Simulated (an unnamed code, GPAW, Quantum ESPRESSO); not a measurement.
# The (001) face of ZrSnTe (12-atom slab): surface electronic structure, part 4 of 9

Aim: the bands that angle-resolved photoemission would see on the (001) face of ZrSnTe (12-atom slab), and the vacuum level.

What experiments report for this system:
- Band energy, binding energy of the turning point of the alpha2 band along Gamma-X, below Fermi level: 80 meV (ARPES; flux-grown single crystal cleaved in situ, Zr and Te terminated (001) surface; surface-derived band, mainly from the top unit cell; compare with a slab calculation, not bulk). “Emergence of topological bands on the surface of ZrSnTe crystal”, 2016, arxiv:1601.07294.

unnamed code, Quantum ESPRESSO 7.5 and GPAW 26.7.0; DFT, LDA, plane-wave PAW, default files, scalar-relativistic (the session's first sound run).

So far, work function, upper face (eV): step 3 (relaxing the atoms, LDA) 4.79; step 4 (bands by layer, LDA) 4.80; step 5 (with spin–orbit coupling, LDA spin-orbit) 4.78.

## 7. The same cell in Quantum ESPRESSO

This step: DFT, LDA, plane waves, ultrasoft GBRV pseudopotentials, scalar-relativistic (Quantum ESPRESSO 7.5).

System of this step: ZrSnTe. The cell holds 12 atoms: 4 Te, 4 Zr and 4 Sn. Its edges and angles: a = 4.097 Å, b = 4.097 Å, c = 31.473 Å, α = 90.0°, β = 90.0°, γ = 90.0°. It derives from ZrSnTe. How the cell was made: stoichiometric; both faces alike. Regions: L1, 1 atom (1 Te); L2, 1 atom (1 Zr); L3, 2 atoms (2 Sn); mid, 2 atoms (2 Te); rest, 6 atoms (3 Zr, 2 Sn and 1 Te). Vacuum lies along c.

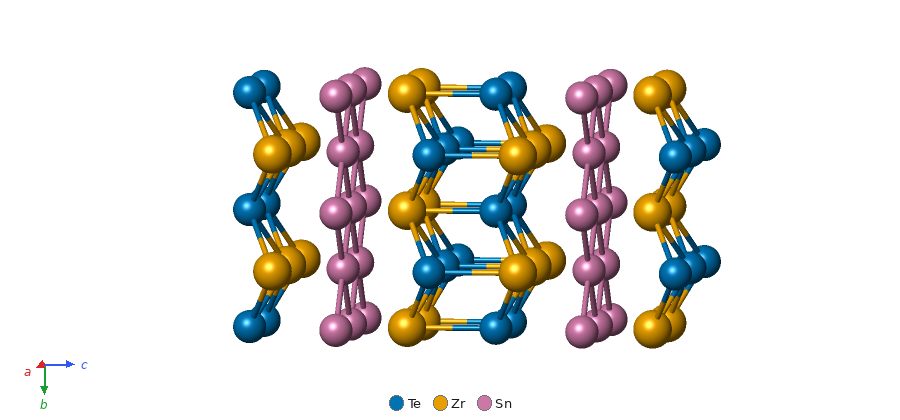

The cell of this step (tellurium blue, zirconium orange, tin pink). 2×2×1 cells are drawn. Some periodic images of atoms are drawn too.

The main run's cell is run in Quantum ESPRESSO, with other potentials, to see which digits hang on the program.

scf.in reads:

```
&control
  calculation = 'scf'
  prefix = 'pes'
  outdir = './tmp'
  pseudo_dir = './pp'
  tprnfor = .true.
/
&system
  ibrav = 0
  nat = 12
  ntyp = 3
  ecutwfc = 40.0
  ecutrho = 200.0
  occupations = 'smearing'
  nbnd = 81
  smearing = 'fd'
  degauss = 0.00367
/
&electrons
  conv_thr = 7.2e-08
  mixing_beta = 0.3
  electron_maxstep = 120
  mixing_mode = 'local-TF'
/
ATOMIC_SPECIES
Te 127.6000 te_lda_v1.uspp.F.UPF
Zr 91.2240 zr_lda_v1.uspp.F.UPF
Sn 118.7100 sn_lda_v1.4.uspp.F.UPF
CELL_PARAMETERS angstrom
 4.097079260 0.000000000 0.000000000
 0.000000000 4.097079260 0.000000000
 0.000000000 0.000000000 31.473378870
ATOMIC_POSITIONS crystal
Te 1.000000000 0.500000000 0.742364237
Zr 0.500000000 1.000000000 0.708712667
Sn 0.500000000 0.500000000 0.637697396
Sn 1.000000000 1.000000000 0.637697396
Zr 1.000000000 0.500000000 0.566001049
Te 0.500000000 1.000000000 0.533334430
Te 1.000000000 0.500000000 0.466665570
Zr 0.500000000 1.000000000 0.433998951
Sn 0.500000000 0.500000000 0.362302604
Sn 1.000000000 1.000000000 0.362302604
Zr 1.000000000 0.500000000 0.291287333
Te 0.500000000 1.000000000 0.257635763
K_POINTS automatic
10 10 1 0 0 0
```

Command:

```sh
$ OMP_NUM_THREADS=1 mpirun -n 4 pw.x -nk 4 -in scf.in > scf.out
```

What it wrote:

```text
Program PWSCF v.7.5 starts

     This program is part of the open-source Quantum ESPRESSO suite
     for quantum simulation of materials; please cite
         "P. Giannozzi et al., J. Phys.:Condens. Matter 21 395502 (2009);
         "P. Giannozzi et al., J. Phys.:Condens. Matter 29 465901 (2017);
         "P. Giannozzi et al., J. Chem. Phys. 152 154105 (2020);
          URL
     in publications or presentations arising from this work. More details at

     Parallel version (MPI & OpenMP), running on       4 processor cores
     Number of MPI processes:                 4
     Threads/MPI process:                     1

     MPI processes distributed on     1 nodes
     79850 MiB available memory on the printing compute node when the environment starts

     Current dimensions of program PWSCF are:
     Max number of different atomic species (ntypx) = 10
     Max number of k-points (npk) =  40000
     Max angular momentum in pseudopotentials (lmaxx) =  4
     Message from routine setup:
     using ibrav=0 with symmetry is DISCOURAGED, use correct ibrav instead

     K-points division:     npool     =       4
     Subspace diagonalization in iterative solution of the eigenvalue problem:
     a serial algorithm will be used

     G-vector sticks info
     --------------------
     sticks:   dense  smooth     PW     G-vecs:    dense   smooth      PW
     Sum         949     761    225               170367   121863   19731

     Using Slab Decomposition

     bravais-lattice index     =            0
     lattice parameter (alat)  =       7.7424  a.u.
     unit-cell volume          =    3565.2394 (a.u.)^3
     number of atoms/cell      =           12
     number of atomic types    =            3
     number of electrons       =       128.00
     number of Kohn-Sham states=           81
     kinetic-energy cutoff     =      40.0000  Ry
     charge density cutoff     =     200.0000  Ry
     scf convergence threshold =      7.2E-08
     mixing beta               =       0.3000
     number of iterations used =            8  local-TF  mixing
     Exchange-correlation=  SLA  PZ   NOGX NOGC
                           (   1   1   0   0   0   0   0)

     celldm(1)=   7.742358  celldm(2)=   0.000000  celldm(3)=   0.000000
     celldm(4)=   0.000000  celldm(5)=   0.000000  celldm(6)=   0.000000

     crystal axes: (cart. coord. in units of alat)
               a(1) = (   1.000000   0.000000   0.000000 )
               a(2) = (   0.000000   1.000000   0.000000 )
               a(3) = (   0.000000   0.000000   7.681906 )

     reciprocal axes: (cart. coord. in units 2 pi/alat)
               b(1) = (  1.000000  0.000000  0.000000 )
               b(2) = (  0.000000  1.000000  0.000000 )
               b(3) = (  0.000000  0.000000  0.130176 )

     PseudoPot. # 1 for Te read from file:
     ./pp/te_lda_v1.uspp.F.UPF
     Pseudo is Ultrasoft + core correction, Zval =  6.0
     Generated by new atomic code, or converted to UPF format
     Using radial grid of  891 points,  5 beta functions with:
                l(1) =   0
                l(2) =   0
                l(3) =   1
                l(4) =   1
                l(5) =   2
     Q(r) pseudized with  6 coefficients,  rinner =    1.800   1.800   1.800
                                                       1.800   1.800

     PseudoPot. # 2 for Zr read from file:
     ./pp/zr_lda_v1.uspp.F.UPF
     Pseudo is Ultrasoft + core correction, Zval = 12.0
     Generated by new atomic code, or converted to UPF format
     Using radial grid of  887 points,  6 beta functions with:
                l(1) =   0
                l(2) =   0
                l(3) =   1
                l(4) =   1
                l(5) =   2
                l(6) =   2
     Q(r) pseudized with  6 coefficients,  rinner =    1.200   1.200   1.200
                                                       1.200   1.200

     PseudoPot. # 3 for Sn read from file:
     ./pp/sn_lda_v1.4.uspp.F.UPF
     Pseudo is Ultrasoft + core correction, Zval = 14.0
     Generated by new atomic code, or converted to UPF format
     Using radial grid of  891 points,  6 beta functions with:
                l(1) =   0
                l(2) =   0
                l(3) =   1
                l(4) =   1
                l(5) =   2
                l(6) =   2
     Q(r) pseudized with  8 coefficients,  rinner =    1.350   1.350   1.350
                                                       1.350   1.350

     atomic species   valence    mass     pseudopotential
     Te                6.00   127.60000     Te( 1.00)
     Zr               12.00    91.22400     Zr( 1.00)
     Sn               14.00   118.71000     Sn( 1.00)

     16 Sym. Ops., with inversion, found ( 8 have fractional translation)

   Cartesian axes

     site n.     atom                  positions (alat units)
         1        Te     tau(   1) = (   1.0000000   0.5000000   5.7027725  )
         2        Zr     tau(   2) = (   0.5000000   1.0000000   5.4442643  )
         3        Sn     tau(   3) = (   0.5000000   0.5000000   4.8987316  )
         4        Sn     tau(   4) = (   1.0000000   1.0000000   4.8987316  )
         5        Zr     tau(   5) = (   1.0000000   0.5000000   4.3479670  )
         6        Te     tau(   6) = (   0.5000000   1.0000000   4.0970251  )
         7        Te     tau(   7) = (   1.0000000   0.5000000   3.5848812  )
         8        Zr     tau(   8) = (   0.5000000   1.0000000   3.3339393  )
         9        Sn     tau(   9) = (   0.5000000   0.5000000   2.7831746  )
        10        Sn     tau(  10) = (   1.0000000   1.0000000   2.7831746  )
        11        Zr     tau(  11) = (   1.0000000   0.5000000   2.2376420  )
        12        Te     tau(  12) = (   0.5000000   1.0000000   1.9791338  )

     number of k points=    21  Fermi-Dirac smearing, width (Ry)=  0.0037
                       cart. coord. in units 2pi/alat
        k(    1) = (   0.0000000   0.0000000   0.0000000), wk =   0.0200000
        k(    2) = (   0.0000000   0.1000000   0.0000000), wk =   0.0800000
        k(    3) = (   0.0000000   0.2000000   0.0000000), wk =   0.0800000
        k(    4) = (   0.0000000   0.3000000   0.0000000), wk =   0.0800000
        k(    5) = (   0.0000000   0.4000000   0.0000000), wk =   0.0800000
        k(    6) = (   0.0000000  -0.5000000   0.0000000), wk =   0.0400000
        k(    7) = (   0.1000000   0.1000000   0.0000000), wk =   0.0800000
        k(    8) = (   0.1000000   0.2000000   0.0000000), wk =   0.1600000
        k(    9) = (   0.1000000   0.3000000   0.0000000), wk =   0.1600000
[...]

     total energy              =   -1139.50063132 Ry
     estimated scf accuracy    <       0.00099206 Ry

     iteration # 15     ecut=    40.00 Ry     beta= 0.30
     Davidson diagonalization with overlap
     ethr =  3.68E-07,  avg # of iterations =  3.3

     negative rho (up, down):  2.489E-01 0.000E+00

     total energy              =   -1139.50071983 Ry
     estimated scf accuracy    <       0.00004999 Ry

     iteration # 16     ecut=    40.00 Ry     beta= 0.30
     Davidson diagonalization with overlap
     ethr =  3.91E-08,  avg # of iterations =  5.0

     negative rho (up, down):  2.489E-01 0.000E+00

     total energy              =   -1139.50073100 Ry
     estimated scf accuracy    <       0.00000397 Ry

     iteration # 17     ecut=    40.00 Ry     beta= 0.30
     Davidson diagonalization with overlap
     ethr =  3.10E-09,  avg # of iterations =  4.8

     negative rho (up, down):  2.489E-01 0.000E+00

     total energy              =   -1139.50073304 Ry
     estimated scf accuracy    <       0.00000168 Ry

     iteration # 18     ecut=    40.00 Ry     beta= 0.30
     Davidson diagonalization with overlap
     ethr =  1.31E-09,  avg # of iterations =  2.0

     negative rho (up, down):  2.489E-01 0.000E+00

     total energy              =   -1139.50073311 Ry
     estimated scf accuracy    <       0.00000060 Ry

     iteration # 19     ecut=    40.00 Ry     beta= 0.30
     Davidson diagonalization with overlap
     ethr =  4.67E-10,  avg # of iterations =  2.1

     negative rho (up, down):  2.488E-01 0.000E+00

     End of self-consistent calculation

          k = 0.0000 0.0000 0.0000 ( 15183 PWs)   bands (ev):

   -45.2204 -45.2204 -45.1644 -45.1642 -23.2857 -23.2857 -23.2653 -23.2653
   -23.2653 -23.2653 -23.2498 -23.2498 -23.2485 -23.2485 -23.2007 -23.1908
   -17.2834 -17.2834 -17.0627 -17.0627 -16.9128 -16.9128 -16.8467 -16.8467
   -16.8467 -16.8467 -16.6609 -16.6609 -16.6609 -16.6609 -16.6469 -16.6469
   -16.5869 -16.5869 -16.4448 -16.4448  -8.5367  -7.3972  -7.3108  -7.0408
    -6.0619  -5.9156  -0.6984  -0.0131   0.8521   0.9461   0.9687   1.2742
     1.2742   1.7722   1.8497   1.8497   1.8790   1.8790   2.5016   2.6048
     2.7094   2.7698   2.7698   2.7718   2.7718   3.3570   3.3570   3.6587
     4.7570   4.7903   5.0119   5.0622   5.1598   5.2175   5.2176   5.4354
     5.4354   5.5683   5.5683   6.1563   6.2987   6.7797   7.4929   7.4930
     7.7269

          k = 0.0000 0.1000 0.0000 ( 15205 PWs)   bands (ev):

   -45.2202 -45.2202 -45.1642 -45.1640 -23.2853 -23.2853 -23.2702 -23.2702
   -23.2648 -23.2648 -23.2549 -23.2537 -23.2492 -23.2480 -23.1999 -23.1906
   -17.2651 -17.2651 -17.0512 -17.0512 -16.9036 -16.9036 -16.8426 -16.8426
   -16.8422 -16.8422 -16.6661 -16.6661 -16.6655 -16.6655 -16.6555 -16.6555
   -16.5936 -16.5936 -16.4679 -16.4679  -8.4679  -7.3314  -7.2500  -7.0051
    -5.9963  -5.8709  -0.6392  -0.1491   0.1668   0.1888   0.8731   0.9906
[...]
7.4636

          k = 0.0000 0.2000 0.0000 ( 15199 PWs)   bands (ev):

[...]
7.6083

          k = 0.0000 0.3000 0.0000 ( 15248 PWs)   bands (ev):

[...]
7.3955

          k = 0.0000 0.4000 0.0000 ( 15258 PWs)   bands (ev):

[...]
7.3003

          k = 0.0000-0.5000 0.0000 ( 15300 PWs)   bands (ev):

[...]
7.6288

          k = 0.1000 0.1000 0.0000 ( 15201 PWs)   bands (ev):

[...]
7.6827

          k = 0.1000 0.2000 0.0000 ( 15204 PWs)   bands (ev):

[...]
7.8937

          k = 0.1000 0.3000 0.0000 ( 15228 PWs)   bands (ev):

[...]
7.7568

          k = 0.1000 0.4000 0.0000 ( 15266 PWs)   bands (ev):

[...]
7.5185

          k = 0.1000-0.5000 0.0000 ( 15290 PWs)   bands (ev):

[...]
7.7574

          k = 0.2000 0.2000 0.0000 ( 15177 PWs)   bands (ev):

[...]
7.4994

          k = 0.2000 0.3000 0.0000 ( 15203 PWs)   bands (ev):

[...]
7.3054

          k = 0.2000 0.4000 0.0000 ( 15259 PWs)   bands (ev):

[...]
7.6957

          k = 0.2000-0.5000 0.0000 ( 15268 PWs)   bands (ev):

[...]
8.1535

          k = 0.3000 0.3000 0.0000 ( 15223 PWs)   bands (ev):

[...]
7.3829

          k = 0.3000 0.4000 0.0000 ( 15249 PWs)   bands (ev):

[...]
7.8160

          k = 0.3000-0.5000 0.0000 ( 15240 PWs)   bands (ev):

[...]
7.8434

          k = 0.4000 0.4000 0.0000 ( 15223 PWs)   bands (ev):

[...]
7.4659

          k = 0.4000-0.5000 0.0000 ( 15210 PWs)   bands (ev):

[...]
7.4202

          k =-0.5000-0.5000 0.0000 ( 15168 PWs)   bands (ev):

[...]
-17.0623 -17.0623 -17.0623 -17.0623 -16.8722 -16.8722 -16.8695 -16.8695
   -16.8198 -16.8198 -16.8198 -16.8198 -16.6448 -16.6448 -16.6428 -16.6428
   -16.5654 -16.5654 -16.5654 -16.5654  -7.0156  -7.0156  -6.4043  -6.4043
    -2.7057  -2.7057  -2.7050  -2.7050  -0.9159  -0.9159  -0.8108  -0.8108
    -0.6026  -0.6026   0.6943   0.6943   0.6955   0.6955   1.2911   1.2911
     1.4618   1.4618   2.4500   2.4500   2.4943   2.4943   2.5500   2.5500
     5.5824   5.5824   6.1742   6.1742   6.1958   6.1958   6.2357   6.2357
     6.3523   6.3523   6.6124   6.6124   7.1408   7.1408   7.2404   7.2409
     7.3628

     the Fermi energy is     4.4173 ev

!    total energy              =   -1139.50073313 Ry
     estimated scf accuracy    <       0.00000007 Ry
     smearing contrib. (-TS)   =      -0.00237603 Ry
     internal energy E=F+TS    =   -1139.49835710 Ry

     The total energy is F=E-TS. E is the sum of the following terms:
     one-electron contribution =   -8068.62631204 Ry
     hartree contribution      =    4071.83082559 Ry
     xc contribution           =    -298.53409454 Ry
     ewald contribution        =    3155.83122389 Ry

     convergence has been achieved in  19 iterations

     negative rho (up, down):  2.488E-01 0.000E+00

     Forces acting on atoms (cartesian axes, Ry/au):

     atom    1 type  1   force =     0.00000000    0.00000000    0.00156647
     atom    2 type  2   force =     0.00000000    0.00000000   -0.00148676
     atom    3 type  3   force =     0.00000000    0.00000000   -0.00065372
     atom    4 type  3   force =     0.00000000    0.00000000   -0.00065372
     atom    5 type  2   force =     0.00000000    0.00000000   -0.01556942
     atom    6 type  1   force =     0.00000000    0.00000000   -0.00511887
     atom    7 type  1   force =     0.00000000    0.00000000    0.00511887
     atom    8 type  2   force =     0.00000000    0.00000000    0.01556942
     atom    9 type  3   force =     0.00000000    0.00000000    0.00065372
     atom   10 type  3   force =     0.00000000    0.00000000    0.00065372
     atom   11 type  2   force =     0.00000000    0.00000000    0.00148676
     atom   12 type  1   force =     0.00000000    0.00000000   -0.00156647

     Total force =     0.023415     Total SCF correction =     0.000677

     XML data file, charge density, pseudopotentials, collected wavefunctions

     Called by init_run:

     Called by electrons:

     Called by c_bands:

     Called by *egterg:

     Called by h_psi:

     General routines

     Parallel routines

=------------------------------------------------------------------------------=
   JOB DONE.
=------------------------------------------------------------------------------=
```

This step gave:

| Quantity | Value |
| --- | --- |
| free energy | -15503.6973 eV |
| Fermi energy | 4.417 eV |

## 8. Quantum ESPRESSO: planar potential

pp.x writes the bare plus Hartree potential and average.x takes its planar mean, whose flat part in the vacuum is the vacuum level.

pp.in reads:

```
&inputpp
  prefix = 'pes'
  outdir = './tmp'
  filplot = 'v.dat'
  plot_num = 11
/
```

average.in reads:

```
1
v.dat
1.0
400
3
3.779
```

Command:

```sh
$ OMP_NUM_THREADS=1 pp.x -in pp.in > pp.out
$ OMP_NUM_THREADS=1 average.x < average.in > average.out
```

What it wrote:

```text
[banner, memory and clock lines left out]
Program POST-PROC v.7.5 starts

          URL

     ./tmp/pes.save/

     IMPORTANT: XC functional enforced from input :
     Exchange-correlation= PZ
                           (   1   1   0   0   0   0   0)
     Any further DFT definition will be discarded
     Please, verify this is what you really want

     G-vector sticks info

     negative rho (up, down):  2.488E-01 0.000E+00

     Calling punch_plot, plot_num =  11
     Writing data to file  v.dat
     Message from routine chdens:
     namelist plot not found or invalid, exiting
```

Numbers from this step:

| Item | Value |
| --- | --- |
| work function, upper face | 4.819 eV |
| work function, lower face | 4.819 eV |

The planar mean, electrostatic potential oscillates, so the rows of the table below give means over windows of 2.5 Å about each position, cut where the curve ends. Its maxima inside the range that stand out by 2 % of the span (Å: eV): 8.0: 12.9, 10.2: -0.757, 12.6: -0.750, 14.8: 12.6, 16.7: 12.6, 18.9: -0.750, 21.3: -0.757, 23.4: 12.9. Its minima: 7.2: 1.81, 9.1: -14.9, 11.4: -18.8, 13.7: -15.2, 15.7: -0.0959, 17.8: -15.2, 20.1: -18.8, 22.3: -14.9, 24.3: 1.81.

From the Fermi level. Planar mean, electrostatic potential against z; means over each step:

```csv
z (Å),"planar mean, electrostatic potential (eV)"
0.0,4.82
2.5,4.82
5.0,4.78
7.5,5.51
10.0,-8.22
12.5,-9.08
15.0,2.80
17.5,-1.36
20.0,-9.06
22.5,-1.67
25.0,4.27
27.5,4.82
30.0,4.82
```

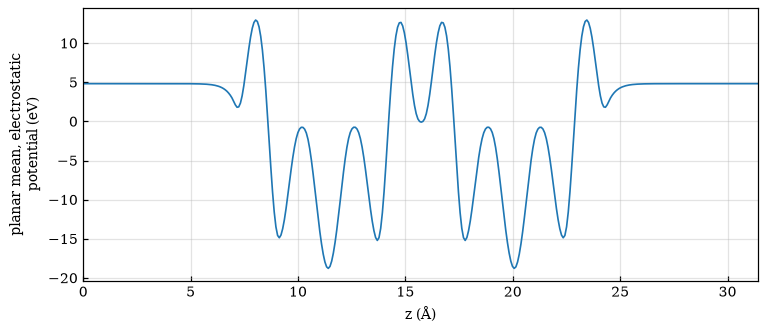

Planar mean, electrostatic potential, plotted against z.

(Continued in part 5 of 9.)

[Logs are printed without paths, hosts, clocks, repeated set-up lines and the standing remarks that a program may print on its own settings, such as how far it seeks lower states.]

[Hosts, paths, dates, database ids (printed as entryN), source tags and the programs' standing remarks are cut or masked in the printed files.]

[Maps of the electrostatic potential energy from the unnamed code leave out the sawtooth potential of an applied field or a dipole correction, so their vacuum need not be flat; work functions include it.]
